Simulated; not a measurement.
# PtS2: single points about a listed cell

How do energy, forces, pressure and gap of PtS2 change under moves of single atoms, further strains and shifts, distortions that keep the symmetry? Each case is one self-consistent run.

The COD entry's cell or inner coordinates are ideal or old and differ from later refinements, so a difference from it is no clean test against experiment.

Program: an electronic-structure code. Level of theory: DFT PBE, scalar-relativistic, plane waves, PAW. These are calculated values, not measurements.

1 further run of the same task is left out (set aside as unsound or not needed).

## 1. The starting structure

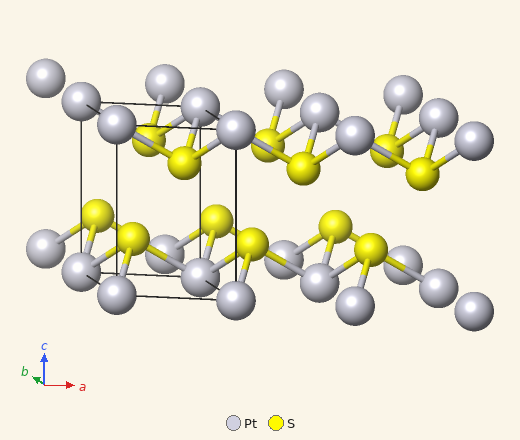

Start, viewed slightly off an axis; platinum light grey, sulfur yellow. 3×2×1 cells are drawn. Atoms on the faces are drawn again on the opposite ones.

Structure file:

```cif
data_structure
_symmetry_space_group_name_H-M 'P-3m1'
_symmetry_Int_Tables_number 164
_cell_length_a 3.5432
_cell_length_b 3.5432
_cell_length_c 5.0388
_cell_angle_alpha 90.000
_cell_angle_beta 90.000
_cell_angle_gamma 120.000
_cell_volume 54.78
loop_
_atom_site_label
_atom_site_type_symbol
_atom_site_symmetry_multiplicity
_atom_site_Wyckoff_symbol
_atom_site_fract_x
_atom_site_fract_y
_atom_site_fract_z
_atom_site_occupancy
Pt1 Pt 1 a 0.00000 0.00000 0.00000 1
S1 S 2 d 0.33333 0.66667 0.25000 1
```

The structure comes from the Crystallography Open Database.

## 2. A change within the space group

What differs from the listed cell: strain xx, yy, zz, yz, xz, xy = +5.3, +5.3, -0.7, +0.0, +0.0, +0.0 %; atoms moved by 0.03 Å root mean square, at most 0.04 Å.

input.yaml

```yaml
crystal:
  lattice:
    - [3.7299615202, 0.0, 0.0]
    - [-1.8649807601, 3.2302414316, 0.0]
    - [0.0, 0.0, 5.002067148]
  atoms:
    - { symbol: Pt, position: [0.0, 0.0, 0.0] }
    - { symbol: S, position: [0.3333333333, 0.6666666667, 0.2572918842] }
    - { symbol: S, position: [0.6666666667, 0.3333333333, 0.7427081158] }
basis:
  ecutwfc: 420
kpoints:
  mp_grid: { grid: [12, 12, 8] }
hamiltonian:
  xc: pbe
scf:
  occupations: { method: gaussian, width: 0.05 }
output:
  forces: true
  stress: true
  eigenvalues: true
```

The run is started by

```
dft run input.yaml --threads 1 --pin off --max-ram 1331MiB --backend cpu --events-out ev --progress --plain --runs-dir out
```

Output:

```text
Warning: RAYON_NUM_THREADS=1 ignored (pool sized by the plan → 1); use --threads N
Engine: dft, x86_64-unknown-linux-gnu
Pseudopotentials: kind: paw
Pseudopotential: Pt, paw, valence charge 18, recommended cutoff 420 eV (normal), Pt.paw
Pseudopotential: S, paw, valence charge 6, recommended cutoff 420 eV (normal), S.paw
Functional definition: PBE
  parameter kappa = 0.804
  parameter beta = 0.06672455060314922
  exchange = pbe_x(kappa = kappa, mu = beta*pi^2/3)
  correlation = pbe_c(beta = beta)
Crystal: 3 atoms, lattice volume = 60.268 Å³
Basis set: ecut = 420 eV, 1181 PW (Γ), exchange–correlation on 50×50×72 points (8 copies of the dense FFT grid, shifted against one another)
Bands: 19, of which v1, the nominal top of the filled ones, is band 15 counted from 1 (14 counted from 0)
Symmetry: 12 space group operations
Space group: P-3m1 (ITA 164), of the structure as read, at distance tolerance 3.9e-5 Å
k-points: 131 of 1152
Non-local potential: Pt, projectors of the file, l = 0: 3, l = 1: 2, l = 2: 2, l = 3: 1
Non-local potential: S, projectors of the file, l = 0: 2, l = 1: 2, l = 2: 2
PAW form: soft (Blöchl's): semilocal exchange-correlation on the pseudo side does not see the compensation charge
PAW one-centre angular grid: Pt, 590 points (default); XC on 64 Gauss nodes
PAW one-centre angular grid: S, 110 points (default); XC on 64 Gauss nodes
Initial density: superposition of atomic densities (neutral atoms: chi_scale 0, normalization atom), corrected by the library's trained network
Initial wavefunctions: pseudopotential atomic-orbital guess
Functional: x = pbe(κ = 0.804, μ = 0.2195149727645171), c = pbe(β = 0.06672455060314922)
SCF iter   1: F=—  HF=-14327.893582 eV  |F-HF|=—  |Δ(HF+E_count)|=         —  Δρ=2.76e-3  dr2=3.06e-3  ethr=1.77e-3  ⟨swp⟩=5.1  Hψ=12073  notcnv=0
preconditioner: auto → Resta (q_TF=auto, 2.429 Å⁻¹)  ε∞=7.6  [insulator: Δε(μ)=0.149 eV  Ē_g=8.706 eV  σ=0.050 eV  W_gap=0.95  n_scr=20 (ndim 8)  ℏωp=22.4 eV  f_vac=0.011  D(μ)=0.01/eV (n_scr^D=0)  ε∞_Penn≈7.6]
SCF iter   2: F=—  HF=-14327.894309 eV  |F-HF|=—  |Δ(HF+E_count)|=   7.28e-4  Δρ=1.21e-3  dr2=5.28e-4  ethr=1.02e-5  ⟨swp⟩=3.0  Hψ=5845  notcnv=0
SCF iter   3: F=—  HF=-14327.894462 eV  |F-HF|=—  |Δ(HF+E_count)|=   1.53e-4  Δρ=6.66e-4  dr2=1.37e-4  ethr=1.76e-6  ⟨swp⟩=2.3  Hψ=3701  notcnv=0
SCF iter   4: F=—  HF=-14327.894554 eV  |F-HF|=—  |Δ(HF+E_count)|=   9.17e-5  Δρ=8.43e-5  dr2=3.88e-6  ethr=4.55e-7  ⟨swp⟩=2.0  Hψ=3846  notcnv=0
SCF iter   5: F=—  HF=-14327.894556 eV  |F-HF|=—  |Δ(HF+E_count)|=   1.78e-6  Δρ=2.79e-5  dr2=4.96e-7  ethr=1.29e-8  ⟨swp⟩=2.0  Hψ=3720  notcnv=0
SCF iter   6: F=-14327.894556 eV  HF=-14327.894556 eV  |F-HF|=2.33e-8  |Δ(HF+E_count)|=   5.88e-7  Δρ=4.92e-6  dr2=1.32e-8  ethr=3.33e-10  ⟨swp⟩=5.3  Hψ=10808  notcnv=0
SCF 1 converged in 6 iterations: F = -14327.894556 eV  dr2 = 1.32e-8
SCF converged after 6 iterations
Free energy (F): -14327.894556 eV
Harris-Foulkes:  -14327.894556 eV  (|F-HF|=2.33e-8)
Internal energy: -14327.894529 eV  (E = F + TS)
E sigma→0 (E₀):  -14327.894543 eV
Entropy (-TS):   -0.000027 eV (-0.009 meV/atom)
Fermi energy:    9.640652 eV
--- Per-component energies (eV) ---
  E_band       = -349.415154
  E_kinetic    = 841.025433
  E_local      = -3009.501523  (includes V_loc(G=0)·N_el)
  E_nonlocal   = 255.826942
  E_hartree    = 1166.569217
  E_xc         = -452.254266
  E_vxc        = -472.747953  (∫ρ·V_xc dr)
  E_paw        = -10653.483166  (= ΣΔE_a)
  E_vpaw       = -297.154134  (= ΣTr[D̂ρ^β])
  E_aug_tail   = 0.000207  (compensation charges beyond the density's cutoff)
  E_ewald      = -2476.077372
  E_smearing   = -0.000027  (= −TS)
  E_closure    = 0.000000  (closes the sum)
  Σ components = -14327.894556   (vs F -14327.894556, Δ=0.00e0)
--- Forces (eV/Å), atoms counted from 1 ---
  atom   1  Pt    -0.00000000     0.00000000     0.00000000
  atom   2  S     -0.00000000     0.00000000    -1.41538629
  atom   3  S      0.00000000    -0.00000000     1.41538629
  max |Σ_I F_I| component: 1.05e-30 eV/Å
--- Stress (GPa, compression-positive) ---
      -12.869773      -0.000000      -0.000000
       -0.000000     -12.869773       0.000000
        0.000000       0.000000      -8.529357
  P = ⅓ Tr σ = -11.4230 GPa (-114.230 kbar)
--- Band table (eV; the first three rows and the last of 131) ---
  k-point 0: bands = ["-89.6321", "-43.8300", "-43.8300", "-43.7391", "-4.9736", "-2.5401", "3.2612", "3.8164", "3.8164", "6.2060", "6.2060", "7.4799", "8.3345", "8.3345", "9.5948", "10.7244", "10.7244", "13.6506", "13.8561"]
  k-point 1: bands = ["-89.6321", "-43.8300", "-43.8300", "-43.7391", "-4.9166", "-2.6656", "3.4424", "3.8241", "3.8241", "6.2008", "6.2008", "7.4598", "8.2692", "8.2692", "9.3063", "10.8304", "10.8304", "13.9228", "14.0008"]
  k-point 2: bands = ["-89.6321", "-43.8300", "-43.8300", "-43.7391", "-4.7540", "-2.9819", "3.8428", "3.8428", "3.9137", "6.1889", "6.1889", "7.3706", "8.1247", "8.1247", "8.6952", "11.0802", "11.0802", "14.3114", "14.5895"]
  k-point 130: bands = ["-89.6320", "-43.8371", "-43.8371", "-43.7377", "-3.2285", "-3.2285", "3.9421", "3.9421", "4.1216", "5.5763", "5.5763", "5.8775", "6.5462", "7.5390", "7.5390", "11.2225", "11.2225", "15.4809", "17.1797"]
```

Wall time 3.7 s (1 thread of an x86-64 CPU, shared host); peak memory 0.44 GiB.

## 3. A further run, with the input changed

Edit input.yaml of step 2 so:

```diff
@@ -6,3 +6,3 @@
   atoms:
-    - { symbol: Pt, position: [0.0, 0.0, 0.0] }
+    - { symbol: pt, position: [0.0, 0.0, 0.0] }
     - { symbol: S, position: [0.3333333333, 0.6666666667, 0.2572918842] }
@@ -17,5 +17,6 @@
   occupations: { method: gaussian, width: 0.05 }
+  max_iter: 75
 output:
   forces: true
+  eigenvalues: true
   stress: true
-  eigenvalues: true
```

The run is started by

```
dft run input.yaml --threads 1 --pin off --max-ram 1331MiB --backend cpu --events-out ev --progress --plain --runs-dir out
```

Output:

```text
Error: YAML parse error: error: line 7 column 17: `pt` is not an element symbol (H … Og, case-exact)
 --> <input>:7:17
  |
5 |     - [0.0, 0.0, 5.002067148]
6 |   atoms:
7 |     - { symbol: pt, position: [0.0, 0.0, 0.0] }
  |                 ^ `pt` is not an element symbol (H … Og, case-exact)
8 |     - { symbol: S, position: [0.3333333333, 0.6666666667, 0.2572918842] }
9 |     - { symbol: S, position: [0.6666666667, 0.3333333333, 0.7427081158] }
  |
```

Run time: 0.01 s. Hardware: 1 thread, shared host; peak memory 0.06 GiB.

## 4. Diagnosis

The program refused the input before any cycle. It says: «line 7 column 17: `pt` is not an element symbol (H … Og, case-exact)»

The element symbol can't be resolved, so no basis or potential can be found for that atom.

Remedy: write the element's symbol correctly.

## 5. A change within a subgroup

The change: strain xx, yy, zz, yz, xz, xy = -5.3, -4.1, -2.5, +2.3, +4.0, -1.1 %; atoms moved by 0.06 Å root mean square, at most 0.07 Å.

input.yaml

```yaml
crystal:
  lattice:
    - [3.3538508958, -0.0388688982, 0.141727979]
    - [-1.7105869012, 2.96283243, -1.2307e-05]
    - [0.201552, 0.116345892, 4.914543192]
  atoms:
    - { symbol: Pt, position: [0.0, -0.0135283705, 0.0] }
    - { symbol: S, position: [0.3204698859, 0.6669991282, 0.2408648688] }
    - { symbol: S, position: [0.6795301141, 0.3465292423, 0.7591351312] }
basis:
  ecutwfc: 420
kpoints:
  mp_grid: { grid: [12, 12, 8] }
hamiltonian:
  xc: pbe
scf:
  occupations: { method: gaussian, width: 0.05 }
output:
  forces: true
  stress: true
  eigenvalues: true
```

The run is started by

```
dft run input.yaml --threads 1 --pin off --max-ram 1331MiB --backend cpu --events-out ev --progress --plain --runs-dir out
```

Output:

```text
Warning: 1 symmetry operations that the atoms keep within the bar at which the run's group was sought (crystal.symmetry.tolerance 1.0e-5, or twice it) were not taken beside the 1 unitary ones that the detection took (of a slab, those that keep its plane). If the more symmetric cell is meant, write the vectors of crystal.lattice to more decimals, or, with the positions in fractional coordinates, give it by lengths and angles (which lays the cell in the standard orientation, to which the deck's other Cartesian keys then refer), with the lengths that are meant to be equal typed equal, the angles likewise, and each angle that the symmetry fixes typed at its exact value (of a frozen-density pass: in the run whose state it reads). The detection then takes those 1 too, where the atoms keep them as a group. The lattice (crystal.lattice as typed, or as saved on a frozen-density pass laid at its state's geometry) misses each of them by more than the tolerance, the farthest off changing a squared length by the fraction 1.6e-5. The run does not impose them: its cell is that one, or, where this deck is also told that its lattice was moved onto its group, that cell laid onto the operations that were taken. If the cell is strained on purpose, what lies past the tolerance is rightly left out.
Warning: RAYON_NUM_THREADS=1 ignored (pool sized by the plan → 1); use --threads N
[... 9 set-up lines as earlier in the session ...]
Crystal: 3 atoms, lattice volume = 48.396 Å³
Basis set: ecut = 420 eV, 949 PW (Γ), exchange–correlation on 48×48×72 points (8 copies of the dense FFT grid, shifted against one another)
Bands: 19, of which v1, the nominal top of the filled ones, is band 15 counted from 1 (14 counted from 0)
Symmetry: 1 space group operations
Space group: P1 (ITA 1), of the structure as read, at distance tolerance 3.6e-5 Å
k-points: 580 of 1152 (time reversal used)
[... 8 set-up lines as earlier in the session ...]
SCF iter   1: F=—  HF=-14327.153596 eV  |F-HF|=—  |Δ(HF+E_count)|=         —  Δρ=4.39e-3  dr2=6.92e-3  ethr=1.77e-3  ⟨swp⟩=5.7  Hψ=57381  notcnv=0
preconditioner: auto → none  [insulator: Δε(μ)=0.586 eV  Ē_g=10.626 eV  σ=0.050 eV  W_gap=1.00  n_scr=14 (ndim 8)  ℏωp=25.0 eV  f_vac=0.009  D(μ)=0.00/eV (n_scr^D=0)  ε∞_Penn≈6.6]
SCF iter   2: F=—  HF=-14327.151392 eV  |F-HF|=—  |Δ(HF+E_count)|=   2.20e-3  Δρ=1.92e-3  dr2=7.84e-4  ethr=2.31e-5  ⟨swp⟩=2.4  Hψ=22219  notcnv=0
SCF iter   3: F=—  HF=-14327.151711 eV  |F-HF|=—  |Δ(HF+E_count)|=   3.20e-4  Δρ=6.73e-4  dr2=1.00e-4  ethr=2.61e-6  ⟨swp⟩=2.3  Hψ=15695  notcnv=0
SCF iter   4: F=—  HF=-14327.151806 eV  |F-HF|=—  |Δ(HF+E_count)|=   9.49e-5  Δρ=1.28e-4  dr2=3.18e-6  ethr=3.33e-7  ⟨swp⟩=2.0  Hψ=17043  notcnv=0
SCF iter   5: F=—  HF=-14327.151772 eV  |F-HF|=—  |Δ(HF+E_count)|=   3.44e-5  Δρ=1.93e-5  dr2=1.23e-7  ethr=1.06e-8  ⟨swp⟩=2.0  Hψ=17279  notcnv=0
SCF iter   6: F=-14327.151772 eV  HF=-14327.151772 eV  |F-HF|=2.73e-9  |Δ(HF+E_count)|=   6.82e-8  Δρ=4.31e-6  dr2=2.81e-9  ethr=3.33e-10  ⟨swp⟩=5.2  Hψ=46159  notcnv=0
SCF 1 converged in 6 iterations: F = -14327.151772 eV  dr2 = 2.81e-9
SCF converged after 6 iterations
Free energy (F): -14327.151772 eV
Harris-Foulkes:  -14327.151772 eV  (|F-HF|=2.73e-9)
Internal energy: -14327.151772 eV  (E = F + TS)
E sigma→0 (E₀):  -14327.151772 eV
Fermi energy:    13.789872 eV
--- Per-component energies (eV) ---
  E_band       = -263.532431
  E_kinetic    = 865.088294
  E_local      = -2944.453247  (includes V_loc(G=0)·N_el)
  E_nonlocal   = 255.655099
  E_hartree    = 1172.024224
  E_xc         = -461.311014
  E_vxc        = -484.892113  (∫ρ·V_xc dr)
  E_paw        = -10654.870948  (= ΣΔE_a)
  E_vpaw       = -298.977560  (= ΣTr[D̂ρ^β])
  E_aug_tail   = 0.000200  (compensation charges beyond the density's cutoff)
  E_ewald      = -2559.284379
  E_smearing   = -0.000000  (= −TS)
  E_closure    = -0.000000  (closes the sum)
  Σ components = -14327.151772   (vs F -14327.151772, Δ=0.00e0)
--- Forces (eV/Å), atoms counted from 1 ---
  atom   1  Pt    -0.74432024     1.28925208     0.00001668
  atom   2  S     -1.00868684    -1.44175541     2.42483907
  atom   3  S      1.75300816     0.15250124    -2.42485570
  max |Σ_I F_I| component: 2.09e-6 eV/Å
--- Stress (GPa, compression-positive) ---
       46.322172      10.730590     -12.607091
       10.730590      33.932460      -7.277926
      -12.607090      -7.277925      25.486742
  P = ⅓ Tr σ = 35.2471 GPa (352.471 kbar)
--- Band table (eV; the first three rows and the last of 580) ---
  k-point 0: bands = ["-86.5528", "-40.8897", "-40.7873", "-40.7478", "-3.1712", "0.5423", "5.1629", "5.5992", "5.7412", "8.7431", "8.7663", "10.9683", "12.2674", "12.2703", "13.3065", "15.8177", "15.9684", "18.0456", "20.1753"]
  k-point 1: bands = ["-86.5528", "-40.8897", "-40.7873", "-40.7479", "-3.1212", "0.3748", "5.3655", "5.6206", "5.7523", "8.7376", "8.7642", "10.9037", "12.2004", "12.2608", "13.1770", "15.8478", "16.0899", "18.0852", "20.4518"]
  k-point 2: bands = ["-86.5528", "-40.8897", "-40.7873", "-40.7479", "-2.9871", "-0.0084", "5.5695", "5.7111", "6.0257", "8.7254", "8.7593", "10.6943", "12.0556", "12.2281", "12.8903", "15.9397", "16.3913", "18.2595", "20.8637"]
  k-point 579: bands = ["-86.5518", "-40.9119", "-40.8164", "-40.7445", "-1.1764", "-0.0115", "4.6157", "6.1474", "7.1062", "7.5788", "9.7128", "9.7312", "10.1307", "10.4894", "12.0395", "15.4969", "16.1479", "18.5359", "19.0300"]
```

Wall time 21 s (1 thread of an x86-64 CPU, shared host); peak memory 0.81 GiB.

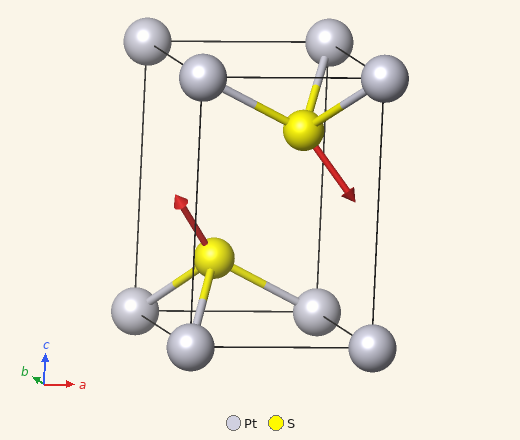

The distorted cell with the forces as red arrows; the longest stands for 3.00 eV/Å.

## 6. A single atom displaced

What differs from the listed cell: atom 1 (Pt) moved by 0.09 Å.

input.yaml

```yaml
crystal:
  lattice:
    - [3.5431994758, 0.0, 0.0]
    - [-1.7715997379, 3.0685007567, 0.0]
    - [0.0, 0.0, 5.0388]
  atoms:
    - { symbol: Pt, position: [0.0, 0.0, 0.0178613956] }
    - { symbol: S, position: [0.3333333333, 0.6666666667, 0.25] }
    - { symbol: S, position: [0.6666666667, 0.3333333333, 0.75] }
basis:
  ecutwfc: 420
kpoints:
  mp_grid: { grid: [12, 12, 8] }
hamiltonian:
  xc: pbe
scf:
  occupations: { method: gaussian, width: 0.05 }
output:
  forces: true
  stress: true
  eigenvalues: true
```

The run is started by

```
dft run input.yaml --threads 1 --pin off --max-ram 1331MiB --backend cpu --events-out ev --progress --plain --runs-dir out
```

Output:

```text
Warning: RAYON_NUM_THREADS=1 ignored (pool sized by the plan → 1); use --threads N
[... 9 set-up lines as earlier in the session ...]
Crystal: 3 atoms, lattice volume = 54.783 Å³
Basis set: ecut = 420 eV, 1043 PW (Γ), exchange–correlation on 48×48×72 points (8 copies of the dense FFT grid, shifted against one another)
Bands: 19, of which v1, the nominal top of the filled ones, is band 15 counted from 1 (14 counted from 0)
Symmetry: 6 space group operations
Space group: P3m1 (ITA 156), of the structure as read, at distance tolerance 3.8e-5 Å
k-points: 131 of 1152 (time reversal used)
[... 8 set-up lines as earlier in the session ...]
SCF iter   1: F=—  HF=-14328.088896 eV  |F-HF|=—  |Δ(HF+E_count)|=         —  Δρ=3.35e-3  dr2=3.39e-3  ethr=1.77e-3  ⟨swp⟩=5.2  Hψ=12204  notcnv=0
preconditioner: auto → Resta (q_TF=auto, 2.468 Å⁻¹)  ε∞=7.1  [insulator: Δε(μ)=0.388 eV  Ē_g=9.539 eV  σ=0.050 eV  W_gap=1.00  n_scr=20 (ndim 8)  ℏωp=23.5 eV  f_vac=0.012  D(μ)=0.00/eV (n_scr^D=0)  ε∞_Penn≈7.1]
SCF iter   2: F=—  HF=-14328.089474 eV  |F-HF|=—  |Δ(HF+E_count)|=   5.78e-4  Δρ=1.63e-3  dr2=9.96e-4  ethr=1.13e-5  ⟨swp⟩=2.6  Hψ=4897  notcnv=0
SCF iter   3: F=—  HF=-14328.089721 eV  |F-HF|=—  |Δ(HF+E_count)|=   2.48e-4  Δρ=6.63e-4  dr2=2.15e-4  ethr=3.32e-6  ⟨swp⟩=2.2  Hψ=3518  notcnv=0
SCF iter   4: F=—  HF=-14328.089729 eV  |F-HF|=—  |Δ(HF+E_count)|=   8.35e-6  Δρ=1.49e-4  dr2=1.24e-5  ethr=7.16e-7  ⟨swp⟩=2.4  Hψ=3754  notcnv=0
SCF iter   5: F=—  HF=-14328.089805 eV  |F-HF|=—  |Δ(HF+E_count)|=   7.60e-5  Δρ=6.48e-5  dr2=2.49e-6  ethr=4.14e-8  ⟨swp⟩=2.5  Hψ=3777  notcnv=0
SCF iter   6: F=—  HF=-14328.089808 eV  |F-HF|=—  |Δ(HF+E_count)|=   2.01e-6  Δρ=1.71e-5  dr2=2.82e-7  ethr=8.30e-9  ⟨swp⟩=2.0  Hψ=3837  notcnv=0
SCF iter   7: F=-14328.089808 eV  HF=-14328.089808 eV  |F-HF|=2.41e-8  |Δ(HF+E_count)|=   1.26e-7  Δρ=6.05e-6  dr2=2.14e-8  ethr=3.33e-10  ⟨swp⟩=5.0  Hψ=9952  notcnv=0
SCF 1 converged in 7 iterations: F = -14328.089808 eV  dr2 = 2.14e-8
SCF converged after 7 iterations
Free energy (F): -14328.089808 eV
Harris-Foulkes:  -14328.089808 eV  (|F-HF|=2.41e-8)
Internal energy: -14328.089808 eV  (E = F + TS)
E sigma→0 (E₀):  -14328.089808 eV
Fermi energy:    11.324027 eV
--- Per-component energies (eV) ---
  E_band       = -314.298049
  E_kinetic    = 849.969480
  E_local      = -3002.976349  (includes V_loc(G=0)·N_el)
  E_nonlocal   = 255.451718
  E_hartree    = 1179.318182
  E_xc         = -455.910040
  E_vxc        = -477.669303  (∫ρ·V_xc dr)
  E_paw        = -10653.892966  (= ΣΔE_a)
  E_vpaw       = -297.704505  (= ΣTr[D̂ρ^β])
  E_aug_tail   = 0.000198  (compensation charges beyond the density's cutoff)
  E_ewald      = -2500.050030
  E_smearing   = -0.000000  (= −TS)
  E_closure    = -0.000000  (closes the sum)
  Σ components = -14328.089808   (vs F -14328.089808, Δ=0.00e0)
--- Forces (eV/Å), atoms counted from 1 ---
  atom   1  Pt     0.00000000     0.00000000    -1.56398821
  atom   2  S      0.00000000    -0.00000000     0.52531056
  atom   3  S      0.00000000     0.00000000     1.03866727
  max |Σ_I F_I| component: 1.04e-5 eV/Å
--- Stress (GPa, compression-positive) ---
        3.738862       0.000000      -0.000000
        0.000000       3.738862      -0.000000
       -0.000000      -0.000000       0.598288
  P = ⅓ Tr σ = 2.6920 GPa (26.920 kbar)
--- Band table (eV; the first three rows and the last of 131) ---
  k-point 0: bands = ["-88.3875", "-42.6047", "-42.6047", "-42.5351", "-4.2012", "-1.3354", "4.0340", "4.5836", "4.5836", "7.2661", "7.2661", "8.8329", "10.0033", "10.0033", "11.1468", "12.8873", "12.8873", "15.5362", "16.3859"]
  k-point 1: bands = ["-88.3875", "-42.6047", "-42.6047", "-42.5351", "-4.1499", "-1.4688", "4.2285", "4.5883", "4.5883", "7.2618", "7.2618", "8.7968", "9.9527", "9.9527", "10.9121", "12.9833", "12.9833", "15.6427", "16.6603"]
  k-point 2: bands = ["-88.3876", "-42.6048", "-42.6048", "-42.5351", "-4.0083", "-1.7912", "4.5998", "4.5998", "4.7209", "7.2519", "7.2519", "8.6608", "9.8381", "9.8381", "10.4089", "13.2154", "13.2154", "15.9479", "17.2749"]
  k-point 130: bands = ["-88.3871", "-42.6206", "-42.6198", "-42.5320", "-2.2816", "-1.8013", "4.6689", "4.8541", "4.9924", "6.5433", "6.9256", "7.1099", "7.7550", "8.9170", "9.1471", "12.8623", "13.3338", "17.9041", "18.4896"]
```

Run time: 5.7 s. Hardware: 1 thread of an x86-64 CPU, shared host; peak memory 0.48 GiB.

(Part 1 of 2 ends here.)
